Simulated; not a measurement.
Run report: LaH3O3, single-point calculation

The run: single-point calculation of LaH3O3 (14 atoms in the cell). Method and program: DFT LDA, scalar-relativistic, plane waves, PAW, no spin polarisation.

The structure derives from a Materials Project entry. Figures and captions count atoms from 1; the log counts them from 0 in places.

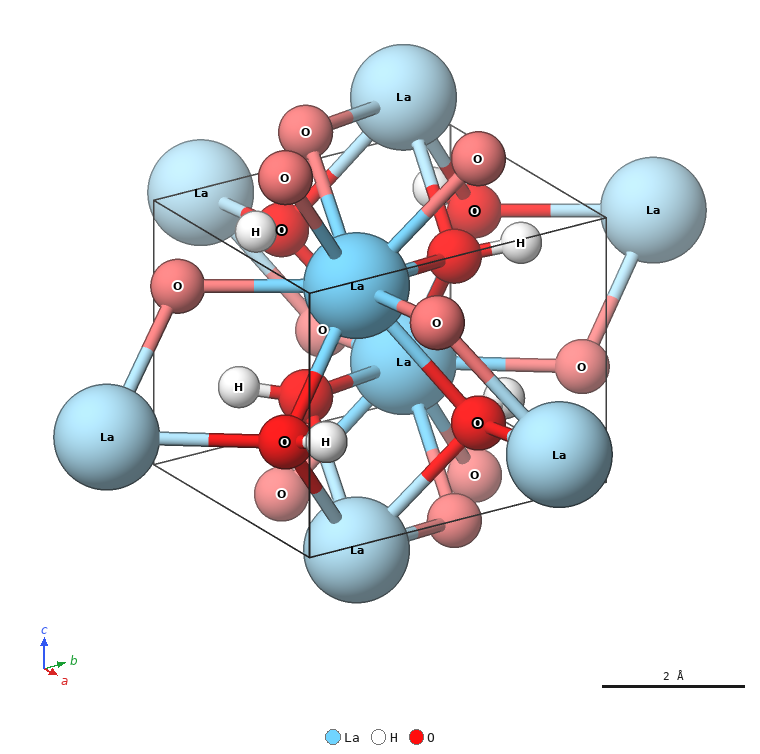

*The structure (ball-and-stick view of the cell of the calculation, seen slightly off an axis; neighbours outside the cell are drawn fainter). An atom can appear more than once, as a periodic image.*

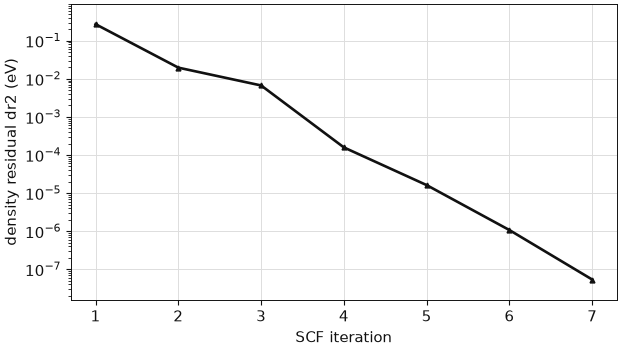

*Convergence of the self-consistent field: density residual dr2 against the SCF iteration.*

The residual falls at every step.

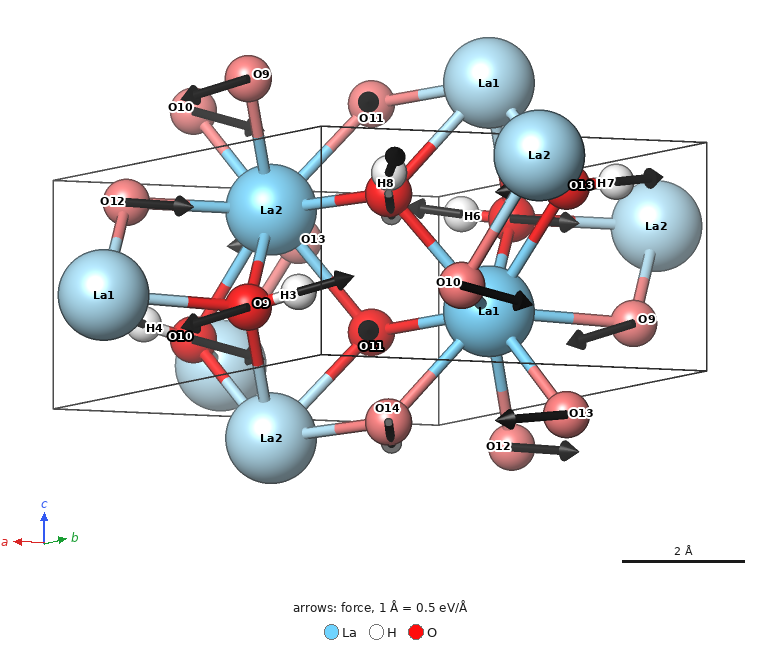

*Forces on the atoms as black arrows (ball-and-stick view of the cell of the calculation, seen at an oblique angle; neighbours outside the cell are drawn fainter; atoms are numbered from 1 in the order of the input); the smallest are left out.*

The largest act on all 6 O atoms (0.68 eV/Å); all 6 H atoms (0.51 eV/Å). The geometry is not a stationary point of this energy.

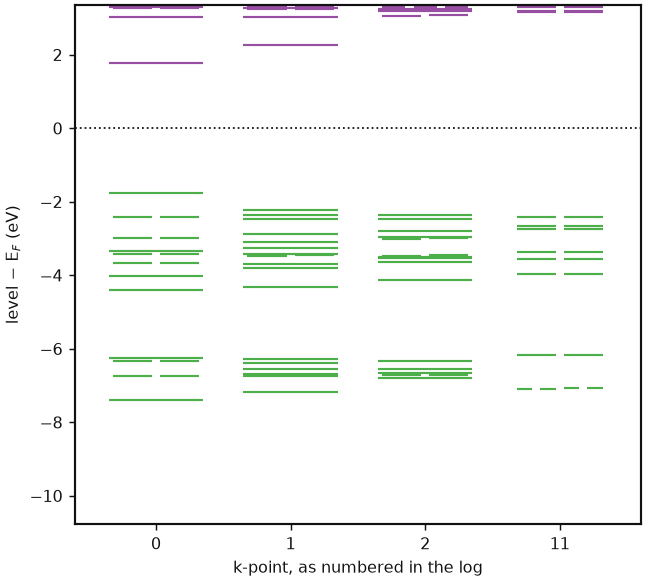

*Kohn–Sham levels near the Fermi level (dotted) at the few k-points that the log prints; levels within 0.02 eV of each other stand side by side.*

Among these points the highest filled and lowest empty levels are 3.55 eV apart, which is the gap on the mesh.

These pictures come from the run below.

## The input
```yaml
crystal:
  lattice:
    - [6.5144924707, 0.0, 0.0]
    - [-3.2572462353, 5.6417159724, 0.0]
    - [0.0, 0.0, 3.83457827]
  atoms:
    - { symbol: La, position: [0.33333333, 0.66666667, 0.31663872] }
    - { symbol: La, position: [0.66666667, 0.33333333, 0.81663872] }
    - { symbol: H, position: [0.86782817, 0.72487332, 0.34947819] }
    - { symbol: H, position: [0.85704515, 0.13217183, 0.34947819] }
    - { symbol: H, position: [0.27512668, 0.14295485, 0.34947819] }
    - { symbol: H, position: [0.13217183, 0.27512668, 0.84947819] }
    - { symbol: H, position: [0.14295485, 0.86782817, 0.84947819] }
    - { symbol: H, position: [0.72487332, 0.85704515, 0.84947819] }
    - { symbol: O, position: [0.91947331, 0.611537, 0.3061727] }
    - { symbol: O, position: [0.69206369, 0.08052669, 0.3061727] }
    - { symbol: O, position: [0.388463, 0.30793631, 0.3061727] }
    - { symbol: O, position: [0.08052669, 0.388463, 0.8061727] }
    - { symbol: O, position: [0.30793631, 0.91947331, 0.8061727] }
    - { symbol: O, position: [0.611537, 0.69206369, 0.8061727] }
basis:
  ecutwfc: 420
kpoints:
  mp_grid: { grid: [3, 3, 6] }
hamiltonian:
  xc: lda
scf:
  occupations: { method: gaussian, width: 0.1 }
output:
  forces: true
  stress: true
  eigenvalues: true
```

Command:
```bash
dft run input.yaml --threads 4 --pin off --max-ram 10240MiB --backend cpu --events-out ev --progress --plain --runs-dir out
```

## What the program printed
```
Engine: dft, aarch64-unknown-linux-gnu
Pseudopotentials: kind: paw
Pseudopotential: La, paw, valence charge 11, recommended cutoff 420 eV (normal), La.paw
Pseudopotential: H, paw, valence charge 1, recommended cutoff 420 eV (normal), H.paw
Pseudopotential: O, paw, valence charge 6, recommended cutoff 420 eV (normal), O.paw
Functional definition: SPW92
  exchange = slater_x
  correlation = pw_c
Crystal: 14 atoms, lattice volume = 140.932 Å³
Basis set: ecut = 420 eV, 2749 PW (Γ)
Bands: 46, of which v1, the nominal top of the filled ones, is band 32 counted from 1 (31 counted from 0)
Symmetry: 6 space group operations
Space group: P63 (ITA 173), of the structure as read, at distance tolerance 5.2e-5 Å
k-points: 12 of 54 (time reversal used)
Non-local potential: La, projectors of the file, l = 0: 3, l = 1: 2, l = 2: 2, l = 3: 3
Non-local potential: H, projectors of the file, l = 0: 2, l = 1: 1
Non-local potential: O, projectors of the file, l = 0: 2, l = 1: 2, l = 2: 1
PAW form: soft (Blöchl's): semilocal exchange-correlation on the pseudo side does not see the compensation charge
PAW frozen core: La, regenerated for the run's functional, and the local potential with it (the file was generated under x = pbe(κ = 0.804, μ = 0.2195149727645171), c = pbe(β = 0.06672455060314922))
PAW frozen core: O, regenerated for the run's functional, and the local potential with it (the file was generated under x = pbe(κ = 0.804, μ = 0.2195149727645171), c = pbe(β = 0.06672455060314922))
PAW one-centre angular grid: La, 590 points (default); XC on 64 Gauss nodes
PAW one-centre angular grid: H, 110 points (default); XC on 64 Gauss nodes
PAW one-centre angular grid: O, 110 points (default); XC on 64 Gauss nodes
Initial density: superposition of atomic densities (neutral atoms: chi_scale 0, normalization atom), corrected by the library's trained network
Initial wavefunctions: pseudopotential atomic-orbital guess
Functional: x = slater, c = lda
SCF iter   1: F=—  HF=-15590.161219 eV  |F-HF|=—  |Δ(HF+E_count)|=         —  Δρ=1.46e-2  dr2=2.71e-1  ethr=1.77e-3  ⟨swp⟩=7.9  Hψ=2508  notcnv=0
preconditioner: auto → Resta (q_TF=auto, 2.392 Å⁻¹)  ε∞=4.7  [insulator: Δε(μ)=3.414 eV  Ē_g=12.537 eV  σ=0.100 eV  W_gap=1.00  n_scr=32 (ndim 8)  ℏωp=24.2 eV  f_vac=0.046  D(μ)=0.00/eV (n_scr^D=0)  ε∞_Penn≈4.7]
SCF iter   2: F=—  HF=-15590.097826 eV  |F-HF|=—  |Δ(HF+E_count)|=   6.34e-2  Δρ=5.80e-3  dr2=1.96e-2  ethr=4.23e-4  ⟨swp⟩=2.2  Hψ=973  notcnv=0  defer=62
SCF iter   3: F=—  HF=-15590.093669 eV  |F-HF|=—  |Δ(HF+E_count)|=   4.16e-3  Δρ=2.66e-3  dr2=6.68e-3  ethr=3.06e-5  ⟨swp⟩=2.7  Hψ=983  notcnv=0  defer=38
automatic band count: iteration 3 solves 44 bands in place of 46: the levels show a gap, and the empty bands left out lie too high to hold charge; the band table lists the bands solved (type scf.n_extra_bands for more)
SCF iter   4: F=—  HF=-15590.092169 eV  |F-HF|=—  |Δ(HF+E_count)|=   1.50e-3  Δρ=3.86e-4  dr2=1.58e-4  ethr=1.04e-5  ⟨swp⟩=2.4  Hψ=794  notcnv=0  defer=38
SCF iter   5: F=—  HF=-15590.092211 eV  |F-HF|=—  |Δ(HF+E_count)|=   4.28e-5  Δρ=1.02e-4  dr2=1.62e-5  ethr=2.48e-7  ⟨swp⟩=2.3  Hψ=855  notcnv=0  defer=38
SCF iter   6: F=—  HF=-15590.092213 eV  |F-HF|=—  |Δ(HF+E_count)|=   1.70e-6  Δρ=2.86e-5  dr2=1.07e-6  ethr=2.52e-8  ⟨swp⟩=2.0  Hψ=710  notcnv=0  defer=38
SCF iter   7: F=-15590.092213 eV  HF=-15590.092213 eV  |F-HF|=3.84e-9  |Δ(HF+E_count)|=   1.56e-7  Δρ=4.39e-6  dr2=5.38e-8  ethr=1.56e-10  ⟨swp⟩=10.7  Hψ=2685  notcnv=0
SCF 1 converged in 7 iterations: F = -15590.092213 eV  dr2 = 5.38e-8
  greatest PAW one-centre occupation: 0.975 electrons in one spin orbital (limit 2), on the La atom at site 1 (counted from 0), in its partial waves of l = 0
SCF converged after 7 iterations
Free energy (F): -15590.092213 eV
Harris-Foulkes:  -15590.092213 eV  (|F-HF|=3.84e-9)
Internal energy: -15590.092213 eV  (E = F + TS)
E sigma→0 (E₀):  -15590.092213 eV
Fermi energy:    7.281426 eV
--- Per-component energies (eV) ---
  E_band       = -226.192699
  E_kinetic    = 1511.737125
  E_local      = -3252.256751  (includes V_loc(G=0)·N_el)
  E_nonlocal   = 509.820755
  E_hartree    = 1144.466844
  E_xc         = -763.626071
  E_vxc        = -921.997047  (∫ρ·V_xc dr)
  E_paw        = -11376.294436  (= ΣΔE_a)
  E_vpaw       = -362.440892  (= ΣTr[D̂ρ^β])
  E_aug_tail   = 0.008014  (compensation charges beyond the density's cutoff)
  E_ewald      = -3365.174654
  E_core_change = 1.226962  (= ΣΔE_core)
  E_smearing   = -0.000000  (= −TS)
  E_closure    = 0.000000  (closes the sum)
  Σ components = -15590.092213   (vs F -15590.092213, Δ=0.00e0)
--- Forces (eV/Å), atoms counted from 1 ---
  atom   1  La     0.00000000     0.00000000     0.02663380
  atom   2  La     0.00000000    -0.00000000     0.02663380
  atom   3  H     -0.41080477     0.28239937     0.09955685
  atom   4  H      0.44996741     0.21456769     0.09955685
  atom   5  H     -0.03916264    -0.49696705     0.09955685
  atom   6  H      0.41080477    -0.28239937     0.09955685
  atom   7  H     -0.44996741    -0.21456769     0.09955685
  atom   8  H      0.03916264     0.49696705     0.09955685
  atom   9  O      0.46749394    -0.47520147    -0.10843403
  atom  10  O     -0.64528351    -0.16726090    -0.10843403
  atom  11  O      0.17778957     0.64246236    -0.10843403
  atom  12  O     -0.46749394     0.47520147    -0.10843403
  atom  13  O      0.64528351     0.16726090    -0.10843403
  atom  14  O     -0.17778957    -0.64246236    -0.10843403
  max |Σ_I F_I| component: 4.53e-6 eV/Å
--- Stress (GPa, compression-positive) ---
       -3.256497       0.000000      -0.000000
       -0.000000      -3.256497      -0.000000
       -0.000000      -0.000000      -5.521594
  P = ⅓ Tr σ = -4.0115 GPa (-40.115 kbar)
--- Band table (eV; the first three rows and the last of 12) ---
  k-point 0: bands = ["-24.1701", "-24.0731", "-12.2654", "-12.1226", "-12.1226", "-12.0526", "-12.0526", "-11.4861", "-7.6609", "-7.4697", "-7.4697", "-7.4611", "-7.4055", "-7.4055", "-0.1036", "0.5332", "0.5332", "0.9343", "0.9343", "1.0284", "2.8672", "3.2733", "3.6162", "3.6162", "3.8548", "3.8548", "3.9524", "4.3026", "4.3026", "4.8569", "4.8569", "5.5059", "9.0569", "10.3008", "10.5579", "10.5579", "10.5919", "10.6270", "10.6270", "10.6503", "10.6577", "10.7389", "10.7389", "10.7720"]
  k-point 1: bands = ["-24.1449", "-24.0605", "-12.3222", "-12.0771", "-12.0599", "-12.0147", "-12.0001", "-11.6934", "-7.5886", "-7.5520", "-7.5422", "-7.5010", "-7.4955", "-7.4928", "0.0931", "0.5289", "0.5851", "0.7330", "0.8912", "1.0120", "2.9739", "3.4731", "3.5831", "3.8167", "3.8296", "3.8509", "4.0258", "4.1863", "4.3994", "4.8235", "4.9327", "5.0448", "9.5417", "10.3151", "10.5160", "10.5314", "10.5632", "10.5970", "10.5995", "10.6421", "10.6538", "10.7413", "10.7508", "10.7844"]
  k-point 2: bands = ["-24.0890", "-24.0398", "-12.4155", "-12.0973", "-11.9664", "-11.9356", "-11.9290", "-11.9010", "-7.7120", "-7.7055", "-7.6912", "-7.6799", "-7.5244", "-7.4980", "0.4880", "0.5717", "0.5763", "0.6195", "0.7240", "0.9550", "3.1538", "3.6495", "3.7471", "3.7813", "3.8151", "3.8346", "4.2671", "4.2832", "4.3128", "4.4933", "4.8050", "4.9179", "10.3426", "10.3501", "10.4617", "10.5314", "10.5741", "10.5829", "10.5881", "10.6437", "10.6709", "10.7174", "10.7234", "10.7545"]
  k-point 11: bands = ["-24.0446", "-24.0446", "-12.4423", "-12.4423", "-11.9484", "-11.9484", "-11.7601", "-11.7601", "-7.9149", "-7.9149", "-7.7175", "-7.7175", "-7.3052", "-7.3052", "0.1947", "0.1947", "0.2073", "0.2073", "1.1207", "1.1207", "3.3138", "3.3138", "3.7156", "3.7156", "3.9050", "3.9050", "4.5503", "4.5503", "4.6127", "4.6127", "4.8541", "4.8541", "10.4403", "10.4403", "10.4826", "10.4826", "10.5669", "10.5669", "10.6224", "10.6224", "10.6499", "10.6499", "10.6817", "10.6817"]
```

## Results in brief

```json
{"quantity": "outcome", "value": "converged"}
{"quantity": "space group (tolerance 0.01 Å)", "value": "P6₃ (173)"}
{"quantity": "electrons treated", "value": "64"}
{"quantity": "free energy", "value": "−15590.0922 eV"}
{"quantity": "Fermi energy", "value": "7.281 eV"}
{"quantity": "gap on the k-point mesh", "value": "3.55 eV"}
{"quantity": "pressure", "value": "−4.01 GPa"}
{"quantity": "largest force (length of the vector)", "value": "0.675 eV/Å"}
{"quantity": "hardware", "value": "4 threads of Arm Neoverse N1, 90 GiB of memory available, shared host"}
{"quantity": "wall time", "value": "4.1 s (CPU time 14 s)"}
{"quantity": "peak memory", "value": "0.43 GiB"}
```
